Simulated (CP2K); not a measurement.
# PBE/TZV2P-MOLOPT-PBE-GTH (core potential) run of CH2S (methanethial)

Aim: the energy change on altering one bond length of CH2S (methanethial) at PBE/TZV2P-MOLOPT-PBE-GTH (core potential), from 2 runs. 

Program for the calculation: CP2K 2026.2.

1 further run of the same task is left out (set aside as unsound or not needed).

**Measured values to compare with.**

From NIST CCCBDB, for the gas: dipole moment 1.65 D.

The runs below are set against these values where they give the same quantity.

## Step 1: The molecule

CH2S: 4 atoms, total charge 0, spin state singlet. As SMILES, `C=S`. The shape is that of a PBE0-D4/def2-TZVP optimisation.

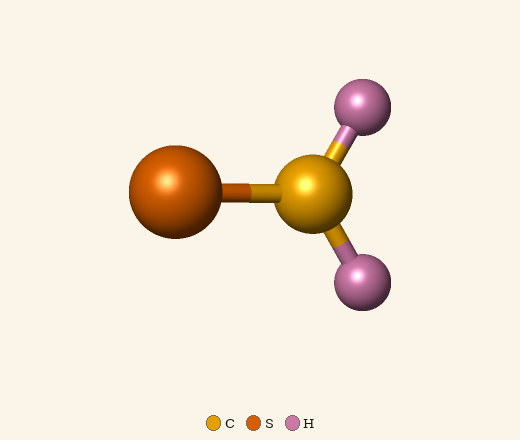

The structure, seen from a chosen angle (carbon amber, sulfur orange, hydrogen pink).

## Step 2: The energy at PBE/TZV2P-MOLOPT-PBE-GTH (core potential)

File job.inp:

```
&GLOBAL
 PROJECT job
 RUN_TYPE ENERGY
 PRINT_LEVEL MEDIUM
&END GLOBAL

&FORCE_EVAL
 METHOD QUICKSTEP
 &DFT
  BASIS_SET_FILE_NAME BASIS_MOLOPT_UZH
  POTENTIAL_FILE_NAME POTENTIAL_UZH
  CHARGE 0
  MULTIPLICITY 1
  &QS
   METHOD GPW
   EPS_DEFAULT 1.0E-10
  &END QS
  &MGRID
   CUTOFF 400
   REL_CUTOFF 50
   NGRIDS 4
  &END MGRID
  &POISSON
   PERIODIC NONE
   POISSON_SOLVER MULTIPOLE
  &END POISSON
  &SCF
   SCF_GUESS ATOMIC
   EPS_SCF 1.0E-06
   MAX_SCF 100
   ADDED_MOS 3
   &DIAGONALIZATION
    ALGORITHM STANDARD
   &END DIAGONALIZATION
   &MIXING
    METHOD PULAY_MIXING
    ALPHA 0.2
    NBUFFER 4
   &END MIXING
  &END SCF
  &XC
   &XC_FUNCTIONAL PBE
   &END XC_FUNCTIONAL
  &END XC
  &PRINT
   &MOMENTS
    PERIODIC F
    REFERENCE COM
    MAX_MOMENT 1
   &END MOMENTS
   &MO ON
    ENERGIES T
    OCCUPATION_NUMBERS T
    NDIGITS 6
    &EACH
     QS_SCF 0
    &END EACH
    ADD_LAST NUMERIC
   &END MO
   &HIRSHFELD OFF
   &END HIRSHFELD
  &END PRINT
 &END DFT
 &SUBSYS
  &CELL
   ABC [angstrom] 9.3 7.7 8.7
   PERIODIC NONE
  &END CELL
  &COORD
   UNIT bohr
   C     -0.1816027    -0.0633814    -0.0759481
   S      2.4724988     0.8627356     1.0338881
   H     -1.8369272    -0.3350295     1.1207588
   H     -0.4539500    -0.4643246    -2.0786987
  &END COORD
  &TOPOLOGY
   &CENTER_COORDINATES
   &END CENTER_COORDINATES
  &END TOPOLOGY
  &KIND C
   BASIS_SET TZV2P-MOLOPT-PBE-GTH-q4
   POTENTIAL GTH-PBE-q4
  &END KIND
  &KIND S
   BASIS_SET TZV2P-MOLOPT-PBE-GTH-q6
   POTENTIAL GTH-PBE-q6
  &END KIND
  &KIND H
   BASIS_SET TZV2P-MOLOPT-PBE-GTH-q1
   POTENTIAL GTH-PBE-q1
  &END KIND
 &END SUBSYS
&END FORCE_EVAL
```

On the command line:

```bash
$ OMP_NUM_THREADS=1 cp2k.psmp job.inp > job.out
```

What it wrote:

```text
CP2K| version string:                                       CP2K version 2026.2
[...]
 GLOBAL| Method name                                                        CP2K
[...]
 GLOBAL| Run type                                                         ENERGY
[...]
 DFT| Spin restricted Kohn-Sham (RKS) calculation                            RKS
 DFT| Multiplicity                                                             1
[...]
 DFT| Charge                                                                   0
[...]
 FUNCTIONAL| PBE:
 QS| Method:                                                                 GPW
[...]
 QS| Density cutoff [a.u.]:                                                200.0
[...]
 QS| Relative density cutoff [a.u.]:                                        25.0
[...]
                             - Atoms:                                          4
[...]
                             - Spherical basis functions:                     86
[...]
 Number of electrons:                                                         12
[...]
     1 NoMix/Diag. 0.20E+00    0.7     0.74809574       -16.8363929147 -1.68E+01
[...]
    19 Pulay/Diag. 0.20E+00    0.8     0.00000029       -17.0385262903  2.65E-07
  *** SCF run converged in    19 steps ***
[...]
  Overlap energy of the core charge distribution:               0.00000080504387
  Self energy of the core charge distribution:                -40.31725811719173
  Core Hamiltonian energy:                                     10.45110060470277
  Hartree energy:                                              17.46151101326658
  Exchange-correlation energy:                                 -4.63388059607171
  Total energy:                                               -17.03852629025022
[...]
                     Mulliken Population Analysis
 #  Atom  Element  Kind  Atomic population                           Net charge
       1     C        1          3.791582                              0.208418
       2     S        2          6.314029                             -0.314029
       3     H        3          0.947628                              0.052372
       4     H        3          0.946761                              0.053239
 # Total charge                             12.000000                 -0.000000
[...]
  Dipole moment [Debye]
    X= -0.1442580E+01 Y= -0.5083969E+00 Z= -0.6116398E+00  Total=      1.6473028
 ENERGY| Total FORCE_EVAL ( QS ) energy [hartree]            -17.038526290250218
[...]
```

It took 16 s on 1 thread of Arm Neoverse V1, shared host; peak memory 0.76 GiB.

## Step 3: The distorted shape, same level

File qs.inp:

```
&GLOBAL
 PROJECT_NAME qs
 RUN_TYPE ENERGY
 PRINT_LEVEL MEDIUM
&END GLOBAL

&FORCE_EVAL
 METHOD Quickstep
 &DFT
  BASIS_SET_FILE_NAME BASIS_MOLOPT_UZH
  POTENTIAL_FILE_NAME POTENTIAL_UZH
  &QS
   METHOD GPW
   EPS_DEFAULT 1.0E-10
  &END QS
  &MGRID
   CUTOFF 400
   REL_CUTOFF 50
   NGRIDS 4
  &END MGRID
  &POISSON
   PERIODIC NONE
   POISSON_SOLVER MULTIPOLE
  &END POISSON
  &SCF
   SCF_GUESS ATOMIC
   EPS_SCF 1.0E-06
   MAX_SCF 100
   ADDED_MOS 5
   &DIAGONALIZATION
    ALGORITHM STANDARD
   &END DIAGONALIZATION
   &MIXING
    METHOD DIRECT_P_MIXING
    ALPHA 0.4
   &END MIXING
  &END SCF
  # exchange and correlation
  &XC
   &XC_FUNCTIONAL PBE
   &END XC_FUNCTIONAL
  &END XC
  &PRINT
   &MOMENTS
    PERIODIC F
    REFERENCE COM
    MAX_MOMENT 1
   &END MOMENTS
   &MO ON
    ENERGIES T
    OCCUPATION_NUMBERS T
    NDIGITS 6
    &EACH
     QS_SCF 0
    &END EACH
    ADD_LAST NUMERIC
   &END MO
   &HIRSHFELD OFF
   &END HIRSHFELD
  &END PRINT
 &END DFT
 # atoms, cell and kinds
 &SUBSYS
  # box in angstrom
  &CELL
   ABC 9.3 7.7 8.9
   PERIODIC NONE
  &END CELL
  &COORD
   C      4.385735     3.726961     4.742772
   S      5.790225     4.217041     5.330072
   H      3.509775     3.583211     5.376042
   H      4.219993     3.482959     3.523958
  &END COORD
  &KIND C
   BASIS_SET TZV2P-MOLOPT-PBE-GTH-q4
   POTENTIAL GTH-PBE-q4
  &END KIND
  &KIND S
   BASIS_SET TZV2P-MOLOPT-PBE-GTH-q6
   POTENTIAL GTH-PBE-q6
  &END KIND
  &KIND H
   BASIS_SET TZV2P-MOLOPT-PBE-GTH-q1
   POTENTIAL GTH-PBE-q1
  &END KIND
 &END SUBSYS
&END FORCE_EVAL
```

On the command line:

```bash
$ OMP_NUM_THREADS=1 cp2k.psmp qs.inp > qs.out
```

What it wrote:

```text
CP2K| version string:                                       CP2K version 2026.2
[...]
 GLOBAL| Method name                                                        CP2K
[...]
 GLOBAL| Run type                                                         ENERGY
[...]
 DFT| Spin restricted Kohn-Sham (RKS) calculation                            RKS
 DFT| Multiplicity                                                             1
[...]
 DFT| Charge                                                                   0
[...]
 FUNCTIONAL| PBE:
 QS| Method:                                                                 GPW
[...]
 QS| Density cutoff [a.u.]:                                                200.0
[...]
 QS| Relative density cutoff [a.u.]:                                        25.0
[...]
                             - Atoms:                                          4
[...]
                             - Spherical basis functions:                     86
[...]
 Number of electrons:                                                         12
[...]
     1 P_Mix/Diag. 0.40E+00    0.7     0.71203376       -16.8216243816 -1.68E+01
[...]
    15 DIIS/Diag.  0.18E-06    0.8     0.00000018       -17.0281570501 -9.38E-13
  *** SCF run converged in    15 steps ***
[...]
  Overlap energy of the core charge distribution:               0.00000048986683
  Self energy of the core charge distribution:                -40.31725811719173
  Core Hamiltonian energy:                                     10.30796803398028
  Hartree energy:                                              17.56533936041426
  Exchange-correlation energy:                                 -4.58420681716804
  Total energy:                                               -17.02815705009839
[...]
                     Mulliken Population Analysis
 #  Atom  Element  Kind  Atomic population                           Net charge
       1     C        1          3.778832                              0.221168
       2     S        2          6.288163                             -0.288163
       3     H        3          0.933379                              0.066621
       4     H        3          0.999625                              0.000375
 # Total charge                             12.000000                 -0.000000
[...]
  Dipole moment [Debye]
    X= -0.1354444E+01 Y= -0.4622705E+00 Z= -0.4840472E+00  Total=      1.5107988
 ENERGY| Total FORCE_EVAL ( QS ) energy [hartree]            -17.028157050098393
[...]
```

It took 13 s on 1 thread of Arm Neoverse V1, shared host; peak memory 0.56 GiB.

## Step 4: What came out

At PBE/TZV2P-MOLOPT-PBE-GTH (core potential):

| quantity | value |
| --- | --- |
| first shape: total energy | -17.03853 Eh |
| first shape: dipole moment | 1.65 D |
| first shape: HOMO energy | -5.38 eV |
| first shape: LUMO energy | -3.45 eV |
| first shape: HOMO–LUMO gap | 1.93 eV |
| distorted shape: total energy | -17.02816 Eh |
| distorted shape: dipole moment | 1.51 D |
| distorted shape: HOMO energy | -5.42 eV |
| distorted shape: LUMO energy | -3.46 eV |
| distorted shape: HOMO–LUMO gap | 1.96 eV |
| energy change with the C1–H4 bond stretched from 1.090 to 1.254 Å | 0.282 eV |

With the C1–H4 bond stretched from 1.090 to 1.254 Å the energy rises by 0.28 eV (27.2 kJ/mol). The first shape isn't relaxed at this level, so the change isn't measured from a minimum. The measured dipole moment is 1.65 D (NIST CCCBDB); the computed value is within 0.01 D.
